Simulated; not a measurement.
# PH+ (quartet): correlated methods under varied settings

What do other methods and options give for PH+ (quartet) at this geometry, and how long do they take?

Method: the settings change from run to run; program: unnamed code, Gaussian basis.

22 further runs of the same task are left out: 1 for a mislabelled method, 8 that didn't finish, 13 set aside as unsound or not needed.

### Step 1. What is computed

The geometry is a PBE0/def2-TZVP stationary point (not a proven minimum) of the parent state, kept for this charge and spin.

2 atoms, charge 1, spin multiplicity 4.

Atoms are counted from 1 here; the program's logs count them from 0.

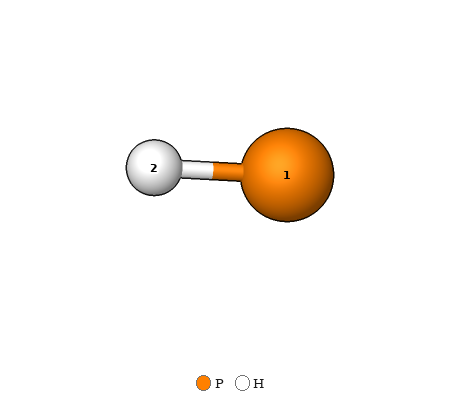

The geometry (phosphorus orange, hydrogen white); atoms are numbered from 1 in the order of the file.

### Step 2. CCSDT on UHF/aug-cc-pVDZ

The input, in.yaml:

```yaml
crystal:
  periodic: [false, false, false]
  atoms:
    - {symbol: P, position_ang: [0.000000, 0.000000, 0.000000]}
    - {symbol: H, position_ang: [0.000000, 0.000000, 1.428200]}
basis:
  gaussian: {orbitals: aug-cc-pVDZ}
total_charge: 1
magnetization: {spin_polarized: true, initial_magnetization: 3}
correlation: {method: ccsdt, electrons: outside_noble_gas}
```

Started as:

```console
> dft run in.yaml --threads 1 --pin off --events-out ev --progress --plain --max-ram 2393MiB
```

The program printed:

```text
Functional definition: HF
  name "HF"
  cite "Fock, Z. Phys. 61, 126 (1930) doi:10.1007/BF01340294"
  parent pbe
  exchange = exact_x
  correlation = 0
591 factors; integrals over basis functions are off by at most 1.0e-7 eV
mean field evaluation 1: about -9275.8121 eV, gradient 5.6e0 eV
mean field evaluation 2: about -9275.8122 eV, gradient 5.6e0 eV
mean field evaluation 4: about -9276.2068 eV, gradient 9.8e-1 eV
mean field evaluation 8: about -9276.2417 eV, gradient 3.3e-3 eV
mean field evaluation 16: about -9276.2402 eV, gradient 1.8e-1 eV
mean field -9276.24167205 eV, -340.8955937853 hartree, gradient 1.4e-6 eV, S^2 3.753221; 0 other end points of the search recorded, 0 dependent functions left out
5 core orbitals not correlated: weight in the atoms' cores, before any rotation towards them, 1.000 or more for the frozen orbitals, at most 0.000 for the correlated occupied ones
reference -9276.24167205 eV, -340.8955937853 hartree; 4, 1 occupied and 27, 30 virtual orbitals, 591 factors
second order -1.60963397 eV of doubles, -0.00000000 eV of singles
cycle   1  -1.96146574 eV  change   -3.5e-1 eV  update   5.4e-2
cycle   2  -2.17338474 eV  change   -2.1e-1 eV  update   2.8e-2
cycle   3  -2.20359403 eV  change   -3.0e-2 eV  update   1.2e-2
cycle   4  -2.20798444 eV  change   -4.4e-3 eV  update   4.5e-3
cycle   5  -2.20636443 eV  change    1.6e-3 eV  update   1.8e-3
cycle   6  -2.20698897 eV  change   -6.2e-4 eV  update   4.3e-4
cycle   7  -2.20736660 eV  change   -3.8e-4 eV  update   1.4e-4
cycle   8  -2.20730456 eV  change    6.2e-5 eV  update   4.8e-5
cycle   9  -2.20725924 eV  change    4.5e-5 eV  update   1.7e-5
cycle  10  -2.20727232 eV  change   -1.3e-5 eV  update   5.6e-6
cycle  11  -2.20727395 eV  change   -1.6e-6 eV  update   2.0e-6
cycle  12  -2.20727461 eV  change   -6.6e-7 eV  update   7.5e-7
cycle  13  -2.20727392 eV  change    6.9e-7 eV  update   2.4e-7
cycle  14  -2.20727394 eV  change   -2.3e-8 eV  update   6.1e-8
Total energy: -9278.44894599 eV, -340.9767096066 hartree
```

It took 0.66 s on 1 thread of AMD EPYC 9R45, shared host.

From the report: ⟨S²⟩ of the determinant 3.753 (pure quartet: 3.75); correlation -2.2073 eV; T1 0.028; largest double amplitude 0.07.

### Step 3. CCSDT(Q)/B on ROHF/def2-SVPD

The input, in.yaml:

```yaml
crystal:
  periodic: [false, false, false]
  atoms:
    - {symbol: P, position_ang: [0.000000, 0.000000, 0.000000]}
    - {symbol: H, position_ang: [0.000000, 0.000000, 1.428200]}
basis:
  gaussian: {orbitals: def2-SVPD}
total_charge: 1
magnetization: {spin_polarized: false, initial_magnetization: 3}
correlation: {method: ccsdt_q_b, electrons: outside_noble_gas}
```

The command is unchanged.

The program printed:

```text
Functional definition: HF
  name "HF"
  cite "Fock, Z. Phys. 61, 126 (1930) doi:10.1007/BF01340294"
  parent pbe
  exchange = exact_x
  correlation = 0
460 factors; integrals over basis functions are off by at most 9.9e-8 eV
mean field evaluation 1: about -9272.7499 eV, gradient 6.2e0 eV
mean field evaluation 2: about -9272.7506 eV, gradient 6.2e0 eV
mean field evaluation 4: about -9273.1982 eV, gradient 9.4e-1 eV
mean field evaluation 8: about -9273.2326 eV, gradient 1.7e-3 eV
mean field evaluation 16: about -9273.2217 eV, gradient 5.0e-1 eV
mean field -9273.23262750 eV, -340.7850134380 hartree, gradient 1.3e-6 eV, S^2 3.750000; 0 other end points of the search recorded, 0 dependent functions left out
5 core orbitals not correlated: weight in the atoms' cores, before any rotation towards them, 1.000 or more for the frozen orbitals, at most 0.000 for the correlated occupied ones
reference -9273.23262750 eV, -340.7850134380 hartree; 4, 1 occupied and 23, 26 virtual orbitals, 460 factors
second order -1.64995889 eV of doubles, -0.02347003 eV of singles
cycle   1  -2.02609877 eV  change   -3.5e-1 eV  update   5.4e-2
cycle   2  -2.23885574 eV  change   -2.1e-1 eV  update   2.8e-2
cycle   3  -2.27472168 eV  change   -3.6e-2 eV  update   1.3e-2
cycle   4  -2.27916209 eV  change   -4.4e-3 eV  update   4.6e-3
cycle   5  -2.27668300 eV  change    2.5e-3 eV  update   1.6e-3
cycle   6  -2.27738459 eV  change   -7.0e-4 eV  update   3.8e-4
cycle   7  -2.27768480 eV  change   -3.0e-4 eV  update   1.3e-4
cycle   8  -2.27761082 eV  change    7.4e-5 eV  update   5.3e-5
cycle   9  -2.27756344 eV  change    4.7e-5 eV  update   1.9e-5
cycle  10  -2.27758012 eV  change   -1.7e-5 eV  update   5.4e-6
cycle  11  -2.27758141 eV  change   -1.3e-6 eV  update   1.7e-6
cycle  12  -2.27758233 eV  change   -9.1e-7 eV  update   5.9e-7
cycle  13  -2.27758182 eV  change    5.1e-7 eV  update   1.7e-7
perturbative correction -0.00101872 eV, -0.0000374373 hartree
Total energy: -9275.51122805 eV, -340.8687504634 hartree
```

Wall time 0.93 s (1 thread of AMD EPYC 9R45, shared host).

From the report: correlation -2.2786 eV; T1 0.033; largest double amplitude 0.08.

### Step 4. NEVPT2(3,5)/aug-cc-pVDZ

The input, in.yaml:

```yaml
crystal:
  periodic: [false, false, false]
  atoms:
    - {symbol: P, position_ang: [0.000000, 0.000000, 0.000000]}
    - {symbol: H, position_ang: [0.000000, 0.000000, 1.428200]}
basis:
  gaussian: {orbitals: aug-cc-pVDZ}
total_charge: 1
magnetization: {spin_polarized: false, initial_magnetization: 3}
correlation: {method: sc_nevpt2, electrons: outside_noble_gas, active_space: {window: {electrons: 3, orbitals: 5}}}
accuracy: high
```

Same command.

The program printed:

```text
Functional definition: HF
  name "HF"
  cite "Fock, Z. Phys. 61, 126 (1930) doi:10.1007/BF01340294"
  parent pbe
  exchange = exact_x
  correlation = 0
603 factors; integrals over basis functions are off by at most 3.3e-9 eV
mean field evaluation 1: about -9275.6798 eV, gradient 6.2e0 eV
mean field evaluation 2: about -9275.6814 eV, gradient 6.2e0 eV
mean field evaluation 4: about -9276.1637 eV, gradient 9.7e-1 eV
mean field evaluation 8: about -9276.2019 eV, gradient 2.2e-3 eV
mean field -9276.20186614 eV, -340.8941309453 hartree, gradient 7.9e-9 eV, S^2 3.750000; 0 other end points of the search recorded, 0 dependent functions left out
reference -9276.20186614 eV, -340.8941309453 hartree; 9, 6 occupied and 27, 30 virtual orbitals, 603 factors
state -9276.31936543 eV, -340.8984489646 hartree
state -9276.31936543 eV, -340.8984489646 hartree; corrected -9277.89659790 eV, -340.9564111887 hartree
Total energy: -9277.89659790 eV, -340.9564111887 hartree
```

It took 0.39 s on 1 thread of AMD EPYC 9R45, shared host.

From the report: 4 determinants; active occupations 1.00, 1.00, 1.00, 0.00, 0.00.

### Step 5. CCSDT on UHF/def2-SVP

The input, in.yaml:

```yaml
crystal:
  periodic: [false, false, false]
  atoms:
    - {symbol: P, position_ang: [0.000000, 0.000000, 0.000000]}
    - {symbol: H, position_ang: [0.000000, 0.000000, 1.428200]}
basis:
  gaussian: {orbitals: def2-SVP}
total_charge: 1
magnetization: {spin_polarized: true, initial_magnetization: 3}
correlation: {method: ccsdt, electrons: outside_noble_gas}
output: {forces: true}
```

The command is unchanged.

The program printed:

```text
Functional definition: HF
  name "HF"
  cite "Fock, Z. Phys. 61, 126 (1930) doi:10.1007/BF01340294"
  parent pbe
  exchange = exact_x
  correlation = 0
326 factors; integrals over basis functions are off by at most 1.3e-7 eV
mean field evaluation 1: about -9272.8350 eV, gradient 5.3e0 eV
mean field evaluation 2: about -9272.8366 eV, gradient 5.3e0 eV
mean field evaluation 4: about -9273.1911 eV, gradient 9.1e-1 eV
mean field evaluation 8: about -9273.2187 eV, gradient 4.5e-3 eV
mean field evaluation 16: about -9273.2167 eV, gradient 6.6e-2 eV
mean field -9273.21870739 eV, -340.7845018832 hartree, gradient 3.0e-6 eV, S^2 3.752968; 0 other end points of the search recorded, 0 dependent functions left out
5 core orbitals not correlated: weight in the atoms' cores, before any rotation towards them, 1.000 or more for the frozen orbitals, at most 0.000 for the correlated occupied ones
reference -9273.21870739 eV, -340.7845018832 hartree; 4, 1 occupied and 14, 17 virtual orbitals, 326 factors
second order -1.57069741 eV of doubles, -0.00000000 eV of singles
cycle   1  -1.91014545 eV  change   -3.4e-1 eV  update   5.1e-2
cycle   2  -2.10613313 eV  change   -2.0e-1 eV  update   2.5e-2
cycle   3  -2.13480182 eV  change   -2.9e-2 eV  update   1.1e-2
cycle   4  -2.13621802 eV  change   -1.4e-3 eV  update   3.8e-3
cycle   5  -2.13491924 eV  change    1.3e-3 eV  update   1.5e-3
cycle   6  -2.13570265 eV  change   -7.8e-4 eV  update   3.6e-4
cycle   7  -2.13587458 eV  change   -1.7e-4 eV  update   9.6e-5
cycle   8  -2.13576432 eV  change    1.1e-4 eV  update   3.2e-5
cycle   9  -2.13575737 eV  change    6.9e-6 eV  update   1.1e-5
cycle  10  -2.13576684 eV  change   -9.5e-6 eV  update   3.9e-6
cycle  11  -2.13576849 eV  change   -1.6e-6 eV  update   1.3e-6
cycle  12  -2.13576856 eV  change   -7.1e-8 eV  update   3.7e-7
the calculation of the forces begins
Total energy: -9275.35447595 eV, -340.8629899301 hartree
Atom 0 at     0.000000     0.000000     0.000000 Å, force     0.000000     0.000000    -0.835983 eV/Å
Atom 1 at     0.000000     0.000000     1.428200 Å, force    -0.000000     0.000000     0.835983 eV/Å
Dipole moment:    -0.000000    -0.000000     0.176429 e Å
```

Wall time 0.6 s (1 thread of AMD EPYC 9R45, shared host).

From the report: ⟨S²⟩ of the determinant 3.753 (pure quartet: 3.75); correlation -2.1358 eV; T1 0.026; largest double amplitude 0.09.

### Step 6. CCSDT/6-31G*

The input, in.yaml:

```yaml
crystal:
  periodic: [false, false, false]
  atoms:
    - {symbol: P, position_ang: [0.000000, 0.000000, 0.000000]}
    - {symbol: H, position_ang: [0.000000, 0.000000, 1.428200]}
basis:
  gaussian: {orbitals: "6-31G*", fitting: {mean_field: def2-universal-jkfit}, point_charges: [{charge: 0.50, position_ang: [4.187, 0.579, 0.221]}]}
total_charge: 1
magnetization: {spin_polarized: false, initial_magnetization: 3}
hamiltonian: {xc: {name: PBE0}}
correlation: {method: ccsdt, electrons: outside_noble_gas}
scf: {lower_state_search: off}
```

The command is unchanged.

The program printed:

```text
Functional definition: PBE0
  name "PBE0"
  cite "Adamo & Barone, J. Chem. Phys. 110, 6158 (1999) doi:10.1063/1.478522"
  cite "Perdew, Burke & Ernzerhof, Phys. Rev. Lett. 77, 3865 (1996) doi:10.1103/PhysRevLett.77.3865"
  parent pbe
  parameter a = 0.25
  parameter kappa = 0.804
  parameter beta = 0.06672455060314922
  exchange = (1 - a)*pbe_x(kappa = kappa, mu = beta*pi^2/3) + a*exact_x
  correlation = pbe_c(beta = beta)
these checks for a lower state are left out or cut short: stability, starts, cluster_reference, orbital_swaps, neighbouring_geometries, increment
146 factors; integrals over basis functions are off by at most 9.8e-2 eV
mean field evaluation 1: about -9285.0915 eV, gradient 7.9e0 eV
mean field evaluation 2: about -9285.0920 eV, gradient 7.9e0 eV
mean field evaluation 4: about -9285.3631 eV, gradient 3.6e-1 eV
mean field evaluation 8: about -9285.3654 eV, gradient 9.5e-3 eV
mean field -9285.36540947 eV, -341.2308849512 hartree, gradient 2.6e-7 eV, S^2 3.750000; 0 other end points of the search recorded, 0 dependent functions left out
5 core orbitals not correlated: weight in the atoms' cores, before any rotation towards them, 1.000 or more for the frozen orbitals, at most 0.000 for the correlated occupied ones
reference -9273.80756059 eV, -340.8061418390 hartree; 4, 1 occupied and 12, 15 virtual orbitals, 146 factors
second order -1.47161086 eV of doubles, -0.07181895 eV of singles
cycle   1  -1.84592488 eV  change   -3.0e-1 eV  update   4.3e-2
cycle   2  -1.99038725 eV  change   -1.4e-1 eV  update   1.8e-2
cycle   3  -2.00729697 eV  change   -1.7e-2 eV  update   6.1e-3
cycle   4  -2.00967989 eV  change   -2.4e-3 eV  update   2.3e-3
cycle   5  -2.00809735 eV  change    1.6e-3 eV  update   8.4e-4
cycle   6  -2.00859374 eV  change   -5.0e-4 eV  update   2.4e-4
cycle   7  -2.00873284 eV  change   -1.4e-4 eV  update   6.6e-5
cycle   8  -2.00868496 eV  change    4.8e-5 eV  update   1.8e-5
cycle   9  -2.00867796 eV  change    7.0e-6 eV  update   6.9e-6
cycle  10  -2.00868152 eV  change   -3.6e-6 eV  update   2.4e-6
cycle  11  -2.00868247 eV  change   -9.5e-7 eV  update   7.6e-7
cycle  12  -2.00868259 eV  change   -1.2e-7 eV  update   1.6e-7
Total energy: -9275.81624318 eV, -340.8799595627 hartree
Checks for a lower state left out: stability, starts, cluster_reference, orbital_swaps, neighbouring_geometries, increment
```

Wall time 0.21 s (1 thread of AMD EPYC 9R45, shared host).

From the report: correlation -2.0087 eV; T1 0.010; largest double amplitude 0.09. The orbitals are Kohn-Sham ones, so correlation energy and T1 don't compare with those on Hartree-Fock orbitals.

(Part 1 of 2 ends here.)
